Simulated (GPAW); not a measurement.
# NaF (Villiaumite): dielectric function, part 2 of 2

What do local fields and a kernel do to the response of NaF (Villiaumite)?

GPAW 26.7.0; PBE and many-body steps on it, plane waves.

So far. Step 3 (RPA response): The static value is 1.77. Step 4 (ALDA response): The static value is 1.82.

## 5. RPA response, local-field cutoff (10×10×10 mesh, 33 bands, screening to 100 eV, broadening 0.2 eV)

This step: linear response, RPA, on PBE, plane waves, PAW.

run.py reads:

```python
import json
import numpy as np
from gpaw.mpi import world
from gpaw.response.df import DielectricFunction

df = DielectricFunction('full.gpw',
    ecut=100,
    nbands=33,
    eta=0.2,
    frequencies={'type': 'nonlinear', 'domega0': 0.05, 'omega2': 10.0},
    intraband=False,
    txt='df.txt')
res = {'optical': {}, 'eels': []}
for d in 'x':
    y0, y = df.get_dielectric_function(direction=d, xc='RPA', filename=None)
    res['optical'][d] = [y0.real, y0.imag, y.real, y.imag]
res['w'] = df.get_frequencies()
for q_c in [[0.5, 0, 0]]:
    res['eels'].append(df.get_eels_spectrum(q_c=q_c, xc='RPA', filename=None))

if world.rank == 0:
    with open('result.json', 'w') as f:
        json.dump(res, f, default=lambda x: x.tolist())
```

Run with:

```sh
mpirun -n 4 gpaw python run.py
```

Numbers of over 12 decimals in the logs are rounded to 6 here.

The log of the run:

```text
Using integrator: PointIntegrator
NonLinearFrequencyDescriptor(from 0.000 to 83.949 eV, 376 points)
Nonperiodic BCs:  [False False False]
Using integrator: PointIntegrator
NonLinearFrequencyDescriptor(from 0.000 to 83.949 eV, 376 points)
Nonperiodic BCs:  [False False False]

Calculating chi0 body with:
    Ground state adapter containing:
    Number of spins: 1
    Number of kpoints: 1000
    Number of irreducible kpoints: 47
    Number of completely occupied states: 7
    Number of partially occupied states: 7
    Occupied states memory: 0.8544921875 M / cpu

    Linear response parametrization:
    q_c: [0.0, 0.0, 0.0]
    Number of frequency points: 376
    Planewave cutoff: 100.0
    Number of bands: 33
    Number of planewaves: 59
    Broadening (eta): 0.2
    comm.size: 4
    kncomm.size: 4
    blockcomm.size: 1

    Memory estimate of potentially large arrays:
        chi0_wGG: 19.971558 M / cpu
Integrating chi0 body.

Symmetries of q_c:
    Direct symmetries (Uq -> q): 48
    Indirect symmetries (TUq -> q): 0
In total 48 allowed symmetries.

  [... matrices ...]
47 groups of equivalent kpoints. 95.3% reduction.

Integral kind: spectral function

Calculating chi0 optical extensions with:
    Ground state adapter containing:
    Number of spins: 1
    Number of kpoints: 1000
    Number of irreducible kpoints: 47
    Number of completely occupied states: 7
    Number of partially occupied states: 7
    Occupied states memory: 0.8544921875 M / cpu

    Linear response parametrization:
    Number of frequency points: 376
    Planewave cutoff: 100.0
    Number of bands: 33
    Number of planewaves: 59
    Broadening (eta): 0.2
Integrating chi0 head and wings.

Symmetries of q_c:
    Direct symmetries (Uq -> q): 48
    Indirect symmetries (TUq -> q): 0
In total 48 allowed symmetries.

  [... matrices ...]
47 groups of equivalent kpoints. 95.3% reduction.

Integral kind: spectral function wings

Calculating chi0 body with:
    Ground state adapter containing:
    Number of spins: 1
    Number of kpoints: 1000
    Number of irreducible kpoints: 47
    Number of completely occupied states: 7
    Number of partially occupied states: 7
    Occupied states memory: 0.8544921875 M / cpu

    Linear response parametrization:
    q_c: [0.5, 0.0, 0.0]
    Number of frequency points: 376
    Planewave cutoff: 100.0
    Number of bands: 33
    Number of planewaves: 52
    Broadening (eta): 0.2
    comm.size: 4
    kncomm.size: 4
    blockcomm.size: 1

    Memory estimate of potentially large arrays:
        chi0_wGG: 15.513671875 M / cpu
Integrating chi0 body.

Symmetries of q_c:
    Direct symmetries (Uq -> q): 12
    Indirect symmetries (TUq -> q): 0
In total 12 allowed symmetries.

  [... matrices ...]
116 groups of equivalent kpoints. 88.4% reduction.

Integral kind: spectral function
```

The job ended after 5.4 s (4 MPI ranks of Arm Neoverse V1, shared host; peak memory 1 GiB; 21 s of CPU time).

Numbers from this step:

* ε at zero frequency: 1.768
* the same without local fields: 1.847

The static value is 1.77.

The ε₂ has structure finer than the step of the table below, so its rows give means over 2 eV, whole bins alone (the curve runs from 0 to 39.8 eV). Peaks (eV: height): xx, no local fields 7.6: 0.721, 11.0: 1.22, 14.0: 1.77, 19.2: 1.12, 32.8: 0.500; xx, local fields 7.6: 0.663, 9.8: 0.856, 11.0: 1.14, 14.0: 1.47, 20.4: 0.969, 30.0: 0.437.

RPA, broadening 0.2 eV. The ε₂ by photon energy; means over each step:

```
photon energy (eV)  xx, no local fields  xx, local fields
                 2              0.00481           0.00435
                 4               0.0141            0.0128
                 6                0.155             0.142
                 8                0.622             0.571
                10                0.818             0.752
                12                0.868             0.806
                14                 1.27              1.06
                16                0.834             0.710
                18                0.730             0.584
                20                0.992             0.851
                22                0.479             0.457
                24                0.395             0.371
                26                0.298             0.278
                28                0.347             0.289
                30                0.446             0.410
                32                0.445             0.392
                34                0.411             0.383
                36                0.266             0.306
                38                0.278             0.296
```

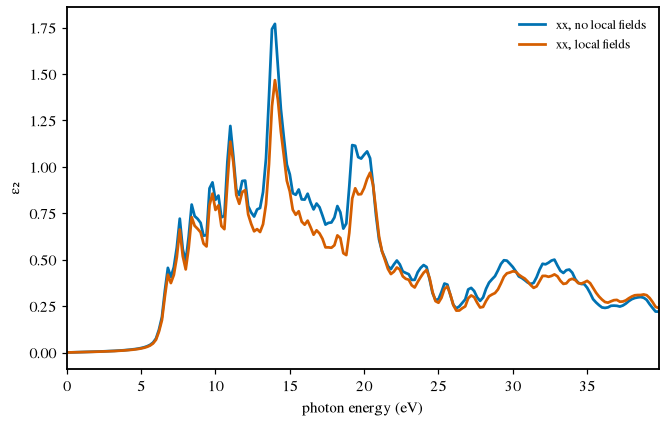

ε₂, plotted against photon energy.

## 6. RPA response, fewer bands (10×10×10 mesh, 12 bands, screening to 50 eV, broadening 0.2 eV)

run.py, as its differences from that of step 5:

```diff
@@ -6,4 +6,4 @@
 df = DielectricFunction('full.gpw',
-    ecut=100,
-    nbands=33,
+    ecut=50,
+    nbands=12,
     eta=0.2,
@@ -17,3 +17,3 @@
 res['w'] = df.get_frequencies()
-for q_c in [[0.5, 0, 0]]:
+for q_c in []:
     res['eels'].append(df.get_eels_spectrum(q_c=q_c, xc='RPA', filename=None))
```

Run with:

```sh
mpirun -n 4 gpaw python run.py
```

The log of the run:

```text
Using integrator: PointIntegrator
NonLinearFrequencyDescriptor(from 0.000 to 43.300 eV, 311 points)
Nonperiodic BCs:  [False False False]
Using integrator: PointIntegrator
NonLinearFrequencyDescriptor(from 0.000 to 43.300 eV, 311 points)
Nonperiodic BCs:  [False False False]

Calculating chi0 body with:
    Ground state adapter containing:
    Number of spins: 1
    Number of kpoints: 1000
    Number of irreducible kpoints: 47
    Number of completely occupied states: 7
    Number of partially occupied states: 7
    Occupied states memory: 0.8544921875 M / cpu

[...]
Ground state adapter containing:
    Number of spins: 1
    Number of kpoints: 1000
    Number of irreducible kpoints: 47
    Number of completely occupied states: 7
    Number of partially occupied states: 7
    Occupied states memory: 0.8544921875 M / cpu

    Linear response parametrization:
    Number of frequency points: 311
    Planewave cutoff: 50.0
    Number of bands: 12
    Number of planewaves: 15
    Broadening (eta): 0.2
Integrating chi0 head and wings.

Symmetries of q_c:
    Direct symmetries (Uq -> q): 48
    Indirect symmetries (TUq -> q): 0
In total 48 allowed symmetries.

  [... matrices ...]
47 groups of equivalent kpoints. 95.3% reduction.

Integral kind: spectral function wings
```

Elapsed: 3.6 s, on 4 MPI ranks; peak memory 0.48 GiB; 14 s of CPU time.

This step gave:

```yaml
eps_at_zero_frequency: 1.663
the_same_without_local_fields: 1.689
```

## 7. RPA response, scissors (10×10×10 mesh, 33 bands, screening to 50 eV, broadening 0.2 eV)

run.py, as its differences from that of step 6:

```diff
@@ -7,3 +7,3 @@
     ecut=50,
-    nbands=12,
+    nbands=33,
     eta=0.2,
@@ -11,2 +11,3 @@
     intraband=False,
+    eshift=1.5,
     txt='df.txt')
```

Run with:

```sh
mpirun -n 4 gpaw python run.py
```

The log of the run:

```text
Using integrator: PointIntegrator
NonLinearFrequencyDescriptor(from 0.000 to 83.949 eV, 376 points)
Nonperiodic BCs:  [False False False]
Using integrator: PointIntegrator
NonLinearFrequencyDescriptor(from 0.000 to 83.949 eV, 376 points)
Nonperiodic BCs:  [False False False]

Calculating chi0 body with:
    Ground state adapter containing:
    Number of spins: 1
    Number of kpoints: 1000
    Number of irreducible kpoints: 47
    Number of completely occupied states: 7
    Number of partially occupied states: 7
    Occupied states memory: 0.8544921875 M / cpu

[...]
Ground state adapter containing:
    Number of spins: 1
    Number of kpoints: 1000
    Number of irreducible kpoints: 47
    Number of completely occupied states: 7
    Number of partially occupied states: 7
    Occupied states memory: 0.8544921875 M / cpu

    Linear response parametrization:
    Number of frequency points: 376
    Planewave cutoff: 50.0
    Number of bands: 33
    Number of planewaves: 15
    Broadening (eta): 0.2
Integrating chi0 head and wings.

Symmetries of q_c:
    Direct symmetries (Uq -> q): 48
    Indirect symmetries (TUq -> q): 0
In total 48 allowed symmetries.

  [... matrices ...]
47 groups of equivalent kpoints. 95.3% reduction.

Integral kind: spectral function wings
```

Elapsed: 4 s, on 4 MPI ranks; peak memory 0.55 GiB; 16 s of CPU time.

This step gave:

- ε at zero frequency: 1.701
- the same without local fields: 1.766

The static value is 1.70.

The ε₂ has structure finer than the step of the table below, so its rows give means over 2.5 eV, whole bins alone (the curve runs from 0 to 39.8 eV). Peaks (eV: height): xx, no local fields 11.20: 0.960, 12.40: 1.18, 15.40: 1.82, 20.80: 1.12, 34.20: 0.505; xx, local fields 9.20: 0.662, 10.00: 0.756, 11.20: 0.898, 12.40: 1.06, 15.40: 1.44, 21.80: 0.967, 31.60: 0.437.

RPA, broadening 0.2 eV. Table of ε₂ by photon energy; means over each step:

```
photon energy (eV)  xx, no local fields  xx, local fields
               2.5              0.00402           0.00369
               5.0               0.0121            0.0113
               7.5                0.171             0.167
              10.0                0.672             0.643
              12.5                0.904             0.815
              15.0                 1.14             0.941
              17.5                0.841             0.724
              20.0                0.825             0.659
              22.5                0.724             0.683
              25.0                0.422             0.404
              27.5                0.302             0.285
              30.0                0.387             0.324
              32.5                0.422             0.398
              35.0                0.439             0.402
              37.5                0.274             0.321
```

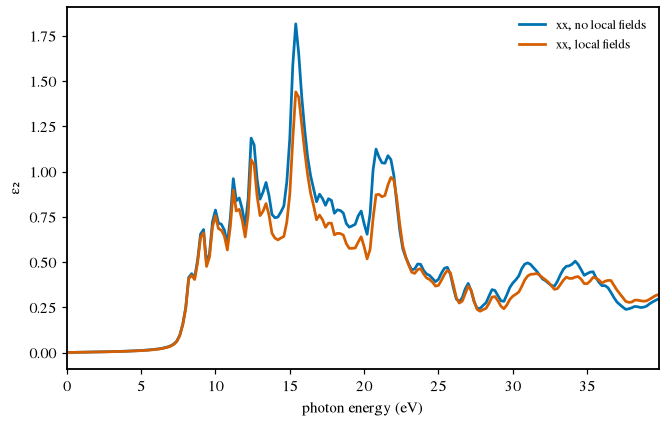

ε₂, plotted against photon energy.

## 8. RPA response, more bands than the file holds (10×10×10 mesh, 99 bands, screening to 30 eV, broadening 0.2 eV)

run.py, as its differences from that of step 7:

```diff
@@ -6,4 +6,4 @@
 df = DielectricFunction('full.gpw',
-    ecut=50,
-    nbands=33,
+    ecut=30,
+    nbands=99,
     eta=0.2,
@@ -11,3 +11,2 @@
     intraband=False,
-    eshift=1.5,
     txt='df.txt')
```

Run with:

```sh
mpirun -n 4 gpaw python run.py
```

The log of the run:

```text

--- the script ended with ---
AssertionError: (99, 39)
```

It took 12 s on 4 MPI ranks; peak memory 0.54 GiB.

The run stopped with an error after 12 s.

The fault put into this input: more bands than the file holds.

## 9. The runs together

Times are wall times on 4 MPI ranks of Arm Neoverse V1, shared host, good to a factor of about two.

```
                                                                                               run  ε(0)  without local fields   time
                                                                                      RPA response  1.77                  1.85   10 s
                                                                                     ALDA response  1.82                  1.85  5.1 s
RPA response, local-field cutoff (10×10×10 mesh, 33 bands, screening to 100 eV, broadening 0.2 eV)  1.77                  1.85  5.4 s
        RPA response, fewer bands (10×10×10 mesh, 12 bands, screening to 50 eV, broadening 0.2 eV)  1.66                  1.69  3.6 s
           RPA response, scissors (10×10×10 mesh, 33 bands, screening to 50 eV, broadening 0.2 eV)  1.70                  1.77    4 s
```

## 10. Results

```
RPA response                                                                                       : ε(0) 1.77
ALDA response                                                                                      : ε(0) 1.82
RPA response, local-field cutoff (10×10×10 mesh, 33 bands, screening to 100 eV, broadening 0.2 eV) : ε(0) 1.77
RPA response, fewer bands (10×10×10 mesh, 12 bands, screening to 50 eV, broadening 0.2 eV)         : ε(0) 1.66
RPA response, scissors (10×10×10 mesh, 33 bands, screening to 50 eV, broadening 0.2 eV)            : ε(0) 1.70
```

In the optical limit the electronic ε(0) is 1.77, against 1.85 without local fields. ALDA response: ε(0) = 1.82. RPA response, local-field cutoff (10×10×10 mesh, 33 bands, screening to 100 eV, broadening 0.2 eV): ε(0) = 1.77. RPA response, fewer bands (10×10×10 mesh, 12 bands, screening to 50 eV, broadening 0.2 eV): ε(0) = 1.66. RPA response, scissors (10×10×10 mesh, 33 bands, screening to 50 eV, broadening 0.2 eV): ε(0) = 1.70. ε(0) converges slowly with a Γ-centred mesh, and this one is not shown settled. Unless a shift is named, the levels are those of the density functional, and only a kernel with a long-range part can bind an exciton.

[Paths, hosts, dates, memory and timing lines, banners, echoed tables and standing remarks are left out of the program output.]

[Logs are printed without paths, hosts, clocks, repeated set-up lines and the standing remarks that a program may print on its own settings, such as how far it seeks lower states.]

[Runs of the session that timed out or met a known fault of the program may be left out.]

[Hosts, paths, dates, database ids (printed as entryN), source tags and the programs' standing remarks are cut or masked in the printed files.]
